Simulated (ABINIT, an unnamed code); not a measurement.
## CaZnC2O6 (R-3): bands and cutoff in G0W0 with ABINIT

What does each rung of G0W0 on CaZnC2O6 (R-3) cost, and what does it buy?

Program: ABINIT 10.8.3. Level of theory: LDA and many-body steps on it, plane waves. Results are calculated unless marked as measured.

## Step 1: The starting structure

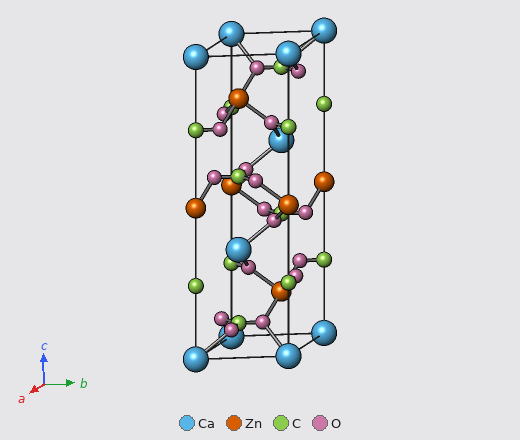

Start, viewed slightly off an axis; calcium blue, zinc orange, carbon green, oxygen pink. This picture shows the conventional cell, with its axes. Bonds to atoms that aren't drawn are left out. Some periodic images of atoms are drawn too.

The cell and positions are those that the Materials Project relaxed with its own functionals (PBE, PBE+U or r2SCAN), kept fixed.

## Step 2: Empty states on the mesh, 2×2×2 mesh, 238 bands

This step: ABINIT 10.8.3; DFT, LDA, plane waves, norm-conserving pseudopotentials.

The sums over transitions need many empty states on a uniform mesh; this step solves for them.

Input file run.abi:

```
acell 3*1.0 Angstrom
rprim 
  2.433014964130 1.404701844483 5.444039263300
  -2.433014964130 1.404701844483 5.444039263300
  0.000000000000 -2.809403688966 5.444039263300
ntypat 4
znucl 20 30 6 8
natom 10
typat 1 2 3 3 4 4 4 4 4 4
xred 
  0.000000000000 0.000000000000 0.000000000000
  0.500000000000 0.500000000000 0.500000000000
  0.242541000000 0.242541000000 0.242541000000
  0.757459000000 0.757459000000 0.757459000000
  0.494747000000 0.964090000000 0.273567000000
  0.964090000000 0.273567000000 0.494747000000
  0.273567000000 0.494747000000 0.964090000000
  0.505253000000 0.035910000000 0.726433000000
  0.035910000000 0.726433000000 0.505253000000
  0.726433000000 0.505253000000 0.035910000000
pp_dirpath "pseudos"
pseudos "Ca.upf, Zn.upf, C.upf, O.upf"
ecut 37
ngkpt 2 2 2
nshiftk 1
shiftk 0 0 0
kptopt 1
chksymbreak 0
iscf -2
irdden 1
istwfk *1
nband 238
nbdbuf 20
tolwfr 1e-09
nstep 60
prtvol 0
indata_prefix "in"
outdata_prefix "out"
tmpdata_prefix "tmp"
```

Run with:

```bash
> OMP_NUM_THREADS=1 mpirun -n 4 abinit run.abi > log
```

Numbers of over 12 decimals in the logs are rounded to 6 here.

Log:

```text
.Version 10.8.3 of ABINIT. v10.8.2 released Aug 2026.

 Symmetries : space group R-3 (#148); Bravais hR (rhombohedral)
[... echo of the input left out ...]
== DATASET  1 ==================================================================
-   mpi_nproc: 4, omp_nthreads: 1 (-1 if OMP is not activated)

--- !DatasetInfo
iteration_state: {dtset: 1, }
dimensions: {natom: 10, nkpt: 4, mband: 238, nsppol: 1, nspinor: 1, nspden: 1, mpw: 8140, }
cutoff_energies: {ecut:  37.0, pawecutdg:  -1.0, }
[...]
2.76179    2.76179    2.76978    2.77543    2.77543    2.79991    2.79991    2.80583
   2.81738    2.81738    2.86559    2.86559    2.87124    2.87124    2.90330    2.91080
   2.92840    2.92844    2.95779    2.96162    2.99547    3.00881
 prteigrs : prtvol=0 or 1, do not print more k-points.

== END DATASET(S) ==============================================================
================================================================================

 -outvars: echo values of variables after computation  --------
            nband         238
             nkpt           4
          spgroup         148
 [... the other variables as echoed above ...]

 Calculation completed.
```

Wall time 2.5 min (4 MPI ranks of Arm Neoverse N1, shared host); peak memory 0.57 GiB.

Numbers from this step:

* gap: 3.804 eV
* k of the valence top: 0.5, 0, 0
* k of the conduction bottom: 0.5, 0.5, 0.5
* least direct gap: 4.850 eV
* k points computed: 4
* lowest point of the top converged band, above the valence top: 72.9167 eV

On this mesh the gap is 3.804 eV.

The density comes from a self-consistent run that is not shown.

## Step 3: Screening, 2×2×2 mesh, 59 bands, screening to 62.6 eV

The RPA dielectric matrix is built and inverted for each q.

This step: RPA screening on LDA, plane waves, norm-conserving pseudopotentials.

run.abi: that of step 2 with these lines changed.

```diff
@@ -28,10 +28,11 @@
 chksymbreak 0
-iscf -2
-irdden 1
 istwfk *1
-nband 238
-nbdbuf 20
-tolwfr 1e-09
-nstep 60
-prtvol 0
+occopt 1
+irdwfk 1
+optdriver 3
+nband 59
+ecuteps 2.3
+inclvkb 2
+awtr 1
+symchi 1
 indata_prefix "in"
```

Log:

```text
.Version 10.8.3 of ABINIT. v10.8.2 released Aug 2026.

 Symmetries : space group R-3 (#148); Bravais hR (rhombohedral)
[... echo of the input left out ...]
== DATASET  1 ==================================================================
-   mpi_nproc: 4, omp_nthreads: 1 (-1 if OMP is not activated)

--- !DatasetInfo
iteration_state: {dtset: 1, }
dimensions: {natom: 10, nkpt: 4, mband: 59, nsppol: 1, nspinor: 1, nspden: 1, mpw: 8140, }
cutoff_energies: {ecut:  37.0, pawecutdg:  -1.0, }
electrons: {nelect:   7.40000000E+01, charge:   0.00000000E+00, occopt:   1.00000000E+00, tsmear:   1.00000000E-02, }

 SCREENING: Calculation of the susceptibility and dielectric matrices

 Based on a program developped by R.W. Godby, V. Olevano, G. Onida, and L. Reining.
 Incorporated in ABINIT by V. Olevano, G.-M. Rignanese, and M. Torrent.
.Using double precision arithmetic ; gwpc =  8

[... cell and pseudopotentials left out ...]
--------------------------------------------------------------------------------

 ==== K-mesh for the wavefunctions ====
 Number of points in the irreducible wedge :     4
[... list of points left out ...]
 Together with  6 symmetry operations and time-reversal symmetry
 yields     8 points in the full Brillouin Zone.

 ==== Q-mesh for the screening function ====
 Number of points in the irreducible wedge :     4
[... list of points left out ...]
 Together with  6 symmetry operations and time-reversal symmetry
 yields     8 points in the full Brillouin Zone.

 setmesh: FFT mesh size selected  =    40x   40x   40
          total number of points  =        64000

 vcoul_init : cutoff-mode = AUXILIARY_FUNCTION
 q-points for optical limit:   1
     1)      0.000010    0.000020    0.000030

- screening: taking advantage of time-reversal symmetry
- Maximum band index for partially occupied states nbvw = 37
- Remaining bands to be divided among processors   nbcw = 22
- Number of bands treated by each node ~5

 Number of electrons calculated from density =   74.0000; Expected =   74.0000
 average of density, n =  0.098228
 r_s =    1.3445
 omega_plasma =   30.2324 [eV]

 calculating chi0 at frequencies [eV] :
  1    0.000000E+00    0.000000E+00
  2    0.000000E+00    3.023239E+01

--------------------------------------------------------------------------------
  q-point number  1        q = ( 0.000000, 0.000000, 0.000000) [r.l.u.]
--------------------------------------------------------------------------------
[... chi0 elements left out ...]
 For q-point:  0.000010 0.000020 0.000030
  dielectric constant =   2.7799
  dielectric constant without local fields =   2.9775

  Average fulfillment of the sum rule on Im[epsilon] for q-point    1 :     15.04  [%]
[... wings left out ...]
  q-point number  2        q = ( 0.500000, 0.000000, 0.000000) [r.l.u.]
--------------------------------------------------------------------------------
[... chi0 elements left out ...]
  Average fulfillment of the sum rule on Im[epsilon] for q-point    2 :     20.32  [%]

 [... 2 further q-points ...]
```

Elapsed: 27 s, on 4 MPI ranks; peak memory 1.4 GiB.

This step gave:

```
ε∞ with local fields, on this mesh, along the program's q direction : 2.780
the same without local fields                                       : 2.978
plasma frequency                                                    : 30.23 eV
plane waves in the screening matrix                                 : 127
```

Local fields lower ε∞ by 7 %. On a Γ-centred mesh this coarse the value itself is usually too large, while a short band sum pulls it down.

## Step 4: 59 bands, 62.6 eV

The self-energy is evaluated for the states that the input lists, and the levels follow from it, in one-shot runs by the linearised quasiparticle equation.

This step: G0W0 on LDA, plane waves, norm-conserving pseudopotentials.

run.abi: that of step 3 with these lines changed.

```diff
@@ -31,8 +31,19 @@
 irdwfk 1
-optdriver 3
+optdriver 4
 nband 59
+gwcalctyp 0
+ecutsigx 37
+symsigma 1
+nkptgw 3
+kptgw 
+  0.5000000000 0.0000000000 0.0000000000
+  0.5000000000 0.5000000000 0.5000000000
+  0.0000000000 0.0000000000 0.0000000000
+bdgw 
+  36 39
+  36 39
+  35 39
 ecuteps 2.3
-inclvkb 2
-awtr 1
-symchi 1
+irdscr 1
+ppmodel 1
 indata_prefix "in"
```

Log:

```text
.Version 10.8.3 of ABINIT. v10.8.2 released Aug 2026.

 Symmetries : space group R-3 (#148); Bravais hR (rhombohedral)
[... echo of the input left out ...]
== DATASET  1 ==================================================================
-   mpi_nproc: 4, omp_nthreads: 1 (-1 if OMP is not activated)

--- !DatasetInfo
iteration_state: {dtset: 1, }
dimensions: {natom: 10, nkpt: 4, mband: 59, nsppol: 1, nspinor: 1, nspden: 1, mpw: 8140, }
cutoff_energies: {ecut:  37.0, pawecutdg:  -1.0, }
electrons: {nelect:   7.40000000E+01, charge:   0.00000000E+00, occopt:   1.00000000E+00, tsmear:   1.00000000E-02, }

 SIGMA: Calculation of the GW corrections

 Based on a program developped by R.W. Godby, V. Olevano, G. Onida, and L. Reining.
 Incorporated in ABINIT by V. Olevano, G.-M. Rignanese, and M. Torrent.
.Using double precision arithmetic ; gwpc =  8

[... cell and pseudopotentials left out ...]
--------------------------------------------------------------------------------

 ==== K-mesh for the wavefunctions ====
 Number of points in the irreducible wedge :     4
[... list of points left out ...]
 Together with  6 symmetry operations and time-reversal symmetry
 yields     8 points in the full Brillouin Zone.

 ==== Q-mesh for screening function ====
 Number of points in the irreducible wedge :     4
[... list of points left out ...]
 Together with  6 symmetry operations and time-reversal symmetry
 yields     8 points in the full Brillouin Zone.

 vcoul_init : cutoff-mode = AUXILIARY_FUNCTION
 q-points for optical limit:   1
     1)      0.000010    0.000020    0.000030
 setmesh: FFT mesh size selected  =    64x   64x   64
          total number of points  =       262144

 Number of electrons calculated from density =   74.0000; Expected =   74.0000
 average of density, n =  0.098228
 r_s =    1.3445
 omega_plasma =   30.2324 [eV]

 === KS Band Gaps ===
  >>>> For spin  1
   Minimum direct gap =   4.8496 [eV], located at k-point      :   0.5000  0.5000  0.5000
   Fundamental gap    =   3.8039 [eV], Top of valence bands at :   0.5000  0.0000  0.0000
                                       Bottom of conduction at :   0.5000  0.5000  0.5000
 SIGMA fundamental parameters:
 PLASMON POLE MODEL  1
 number of plane-waves for SigmaX                 8081
 number of plane-waves for SigmaC and W            127
 number of plane-waves for wavefunctions          8081
 number of bands                                    59
 number of independent spin polarizations            1
 number of spinorial components                      1
 number of k-points in IBZ                           4
 number of q-points in IBZ                           4
 number of symmetry operations                       6
 number of k-points in BZ                            8
 number of q-points in BZ                            8
 number of frequencies for dSigma/dE                 9
 frequency step for dSigma/dE [eV]                0.25
 number of omega for Sigma on real axis              0
 max omega for Sigma on real axis  [eV]           0.00
 zcut for avoiding poles [eV]                     0.10

 EPSILON^-1 parameters (SCR file):
 dimension of the eps^-1 matrix on file            127
 dimension of the eps^-1 matrix used               127
 number of plane-waves for wavefunctions          8081
 number of bands                                    59
 number of q-points in IBZ                           4
 number of frequencies                               2
 number of real frequencies                          1
 number of imag frequencies                          1

 matrix elements of self-energy operator (all in [eV])

 Perturbative Calculation

--- !SelfEnergy_ee
iteration_state: {dtset: 1, }
kpoint     : [   0.500,    0.000,    0.000, ]
spin       : 1
KS_gap     :    5.021
QP_gap     :    8.999
Delta_QP_KS:    3.977
data: !SigmaeeData |
     Band     E0 <VxcDFT>   SigX SigC(E0)      Z dSigC/dE  Sig(E)    E-E0       E
       36   1.702 -19.684 -25.006   4.631   0.802  -0.246 -20.239  -0.555   1.147
       37   2.236 -21.296 -26.816   4.631   0.806  -0.241 -22.013  -0.716   1.519
       38   7.257 -15.772  -9.754  -2.109   0.834  -0.199 -12.511   3.261  10.518
       39   7.609 -16.698 -10.791  -2.061   0.831  -0.203 -13.501   3.196  10.805

--- !SelfEnergy_ee
iteration_state: {dtset: 1, }
kpoint     : [   0.500,    0.500,    0.500, ]
spin       : 1
KS_gap     :    4.850
QP_gap     :    8.764
Delta_QP_KS:    3.914
data: !SigmaeeData |
     Band     E0 <VxcDFT>   SigX SigC(E0)      Z dSigC/dE  Sig(E)    E-E0       E
       36   1.190 -22.830 -28.193   4.221   0.807  -0.239 -23.751  -0.921   0.269
       37   1.190 -22.830 -28.193   4.221   0.807  -0.239 -23.751  -0.921   0.269
[...]
--- !SelfEnergy_ee
iteration_state: {dtset: 1, }
kpoint     : [   0.000,    0.000,    0.000, ]
spin       : 1
KS_gap     :    4.892
QP_gap     :    8.464
Delta_QP_KS:    3.572
data: !SigmaeeData |
     Band     E0 <VxcDFT>   SigX SigC(E0)      Z dSigC/dE  Sig(E)    E-E0       E
[...]
37   1.457 -19.250 -24.705   4.637   0.801  -0.249 -19.905  -0.655   0.802
       38   6.349 -15.288  -9.771  -2.090   0.851  -0.175 -12.370   2.917   9.266
       39   7.290 -16.269 -10.633  -1.920   0.830  -0.206 -13.187   3.082  10.372

== END DATASET(S) ==============================================================
================================================================================

 -outvars: echo values of variables after computation  --------
           etotal      0.0000000000E+00
            nband          59
             nkpt           4
          spgroup         148
 [... the other variables as echoed above ...]

 Calculation completed.
```

It took 12 s on 4 MPI ranks; peak memory 1.3 GiB.

This step gave:

| Item | Value |
| --- | --- |
| G0W0 gap on the points computed | 7.513 eV |
| starting gap on the mesh | 3.804 eV |
| k of the valence top | 0.5, 0, 0 |
| k of the conduction bottom | 0.5, 0.5, 0.5 |
| Z at the valence top | 0.806 |
| Z at the conduction bottom | 0.85 |
| least direct G0W0 gap on the computed points | 8.464 eV |

The gap on the mesh goes from 3.80 eV to 7.51 eV, a correction of +3.71 eV.

## Step 5: Screening, 2×2×2 mesh, 110 bands, screening to 114.3 eV

This step: RPA screening on LDA, plane waves, norm-conserving pseudopotentials.

run.abi: that of step 4 with these lines changed.

```diff
@@ -31,19 +31,8 @@
 irdwfk 1
-optdriver 4
-nband 59
-gwcalctyp 0
-ecutsigx 37
-symsigma 1
-nkptgw 3
-kptgw 
-  0.5000000000 0.0000000000 0.0000000000
-  0.5000000000 0.5000000000 0.5000000000
-  0.0000000000 0.0000000000 0.0000000000
-bdgw 
-  36 39
-  36 39
-  35 39
-ecuteps 2.3
-irdscr 1
-ppmodel 1
+optdriver 3
+nband 110
+ecuteps 4.2
+inclvkb 2
+awtr 1
+symchi 1
 indata_prefix "in"
```

Log:

```text
.Version 10.8.3 of ABINIT. v10.8.2 released Aug 2026.

 Symmetries : space group R-3 (#148); Bravais hR (rhombohedral)
[... echo of the input left out ...]
== DATASET  1 ==================================================================
-   mpi_nproc: 4, omp_nthreads: 1 (-1 if OMP is not activated)

--- !DatasetInfo
iteration_state: {dtset: 1, }
dimensions: {natom: 10, nkpt: 4, mband: 110, nsppol: 1, nspinor: 1, nspden: 1, mpw: 8140, }
cutoff_energies: {ecut:  37.0, pawecutdg:  -1.0, }
electrons: {nelect:   7.40000000E+01, charge:   0.00000000E+00, occopt:   1.00000000E+00, tsmear:   1.00000000E-02, }

 SCREENING: Calculation of the susceptibility and dielectric matrices

 Based on a program developped by R.W. Godby, V. Olevano, G. Onida, and L. Reining.
 Incorporated in ABINIT by V. Olevano, G.-M. Rignanese, and M. Torrent.
.Using double precision arithmetic ; gwpc =  8

[... cell and pseudopotentials left out ...]
--------------------------------------------------------------------------------

 ==== K-mesh for the wavefunctions ====
 Number of points in the irreducible wedge :     4
[... list of points left out ...]
 Together with  6 symmetry operations and time-reversal symmetry
 yields     8 points in the full Brillouin Zone.

 ==== Q-mesh for the screening function ====
 Number of points in the irreducible wedge :     4
[... list of points left out ...]
 Together with  6 symmetry operations and time-reversal symmetry
 yields     8 points in the full Brillouin Zone.

 setmesh: FFT mesh size selected  =    45x   45x   45
          total number of points  =        91125

 vcoul_init : cutoff-mode = AUXILIARY_FUNCTION
 q-points for optical limit:   1
     1)      0.000010    0.000020    0.000030

- screening: taking advantage of time-reversal symmetry
- Maximum band index for partially occupied states nbvw = 37
- Remaining bands to be divided among processors   nbcw = 73
- Number of bands treated by each node ~18

 Number of electrons calculated from density =   74.0000; Expected =   74.0000
 average of density, n =  0.098228
 r_s =    1.3445
 omega_plasma =   30.2324 [eV]

 calculating chi0 at frequencies [eV] :
  1    0.000000E+00    0.000000E+00
  2    0.000000E+00    3.023239E+01

--------------------------------------------------------------------------------
  q-point number  1        q = ( 0.000000, 0.000000, 0.000000) [r.l.u.]
--------------------------------------------------------------------------------
[... chi0 elements left out ...]
 For q-point:  0.000010 0.000020 0.000030
  dielectric constant =   2.9539
  dielectric constant without local fields =   3.2701

  Average fulfillment of the sum rule on Im[epsilon] for q-point    1 :     34.66  [%]
[... wings left out ...]
  q-point number  2        q = ( 0.500000, 0.000000, 0.000000) [r.l.u.]
--------------------------------------------------------------------------------
[... chi0 elements left out ...]
  Average fulfillment of the sum rule on Im[epsilon] for q-point    2 :     40.11  [%]

 [... 2 further q-points ...]
```

Run time: 1.7 min. Hardware: 4 MPI ranks; peak memory 2 GiB.

This step gave:

- ε∞ with local fields, on this mesh, along the program's q direction: 2.954
- the same without local fields: 3.270
- plasma frequency: 30.23 eV
- plane waves in the screening matrix: 309

[end of part 1 of 2]

[Paths, hosts, dates, memory and timing lines, banners, echoed tables and standing remarks are left out of the program output.]

[Logs are printed without paths, hosts, clocks, repeated set-up lines and the standing remarks that a program may print on its own settings, such as how far it seeks lower states.]

[Runs of the session that timed out or met a known fault of the program may be left out.]

[Hosts, paths, dates, database ids (printed as entryN), source tags and the programs' standing remarks are cut or masked in the printed files.]

[G0W0 gaps are taken among the corrected bands and points alone; a level outside them can change the order at an edge.]

[Where the unnamed code stands beside ABINIT at settings called matched, ABINIT's density can come from a denser mesh and the files from another edition; pairs whose starting gaps differed by over 0.03 eV were left out, so agreement reads better than it is.]
